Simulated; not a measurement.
# Single-point calculation of CH2BF

CH2BF, computed with RKS PBE-D4/def2-TZVPP.

The geometry comes from this level: PBE0-D4/def2-TZVP.

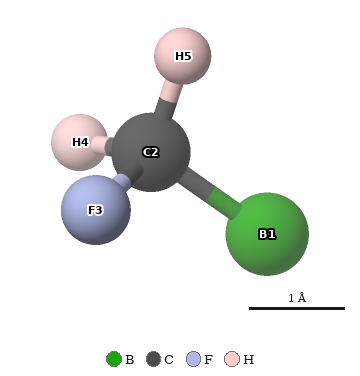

**Figure 1.** The input geometry (ball-and-stick view, seen at a tilt; atoms are numbered from 1 in the order of the input). Bond lengths as drawn: B–C 1.58 Å, C–F 1.38 Å and C–H 1.10 Å.

**The input**
```yaml
crystal:
  periodic: [false, false, false]
  atoms:
    - {symbol: B, position_ang: [-0.701251, -0.343766, -0.604318]}
    - {symbol: C, position_ang: [0.399588, 0.121443, 0.430228]}
    - {symbol: F, position_ang: [1.446247, -0.784467, 0.445240]}
    - {symbol: H, position_ang: [-0.034841, 0.197975, 1.439195]}
    - {symbol: H, position_ang: [0.780120, 1.118323, 0.158152]}
basis:
  gaussian: {orbitals: def2-TZVPP}
hamiltonian: {xc: pbe, dispersion: d4}
```

Hardware: 2 threads of Arm Neoverse V1, 95 GiB of memory available, shared host.

Launch command:
```bash
dft run in.yaml --threads 2 --pin off --events-out ev --progress --plain --max-ram 4352MiB
```

**The program's output**
```
Functional definition: PBE
  name "PBE"
  cite "Perdew, Burke & Ernzerhof, Phys. Rev. Lett. 77, 3865 (1996) doi:10.1103/PhysRevLett.77.3865"
  parent pbe
  parameter kappa = 0.804
  parameter beta = 0.06672455060314922
  exchange = pbe_x(kappa = kappa, mu = beta*pi^2/3)
  correlation = pbe_c(beta = beta)
623 factors; their error is unknown
mean field evaluation 1: about -4451.0277 eV, gradient 4.3e1 eV
mean field evaluation 2: about -4447.8758 eV, gradient 5.4e1 eV
mean field evaluation 4: about -4455.0803 eV, gradient 1.6e0 eV
mean field evaluation 8: about -4455.0754 eV, gradient 3.9e-1 eV
mean field evaluation 16: about -4455.0756 eV, gradient 1.4e-5 eV
mean field -4455.07559044 eV, -163.7210081901 hartree, gradient 1.4e-5 eV, S^2 0.000000; 0 other end points of the search recorded, 0 dependent functions left out
reference -4455.07562384 eV, -163.7210094173 hartree; 11, 11 occupied and 110, 110 virtual orbitals, 623 factors
Total energy: -4455.13109229 eV, -163.7230478452 hartree
```

**Summary**

| quantity | value |
| --- | --- |
| outcome | converged |
| total energy | −4455.1311 eV |
| mean-field energy | −4455.0756 eV |
| dispersion energy | −0.0555 eV |
| SCF solution under orbital rotations | stable |
| wall time | 0.85 s (CPU time 1.5 s) |
| peak memory | 0.28 GiB |
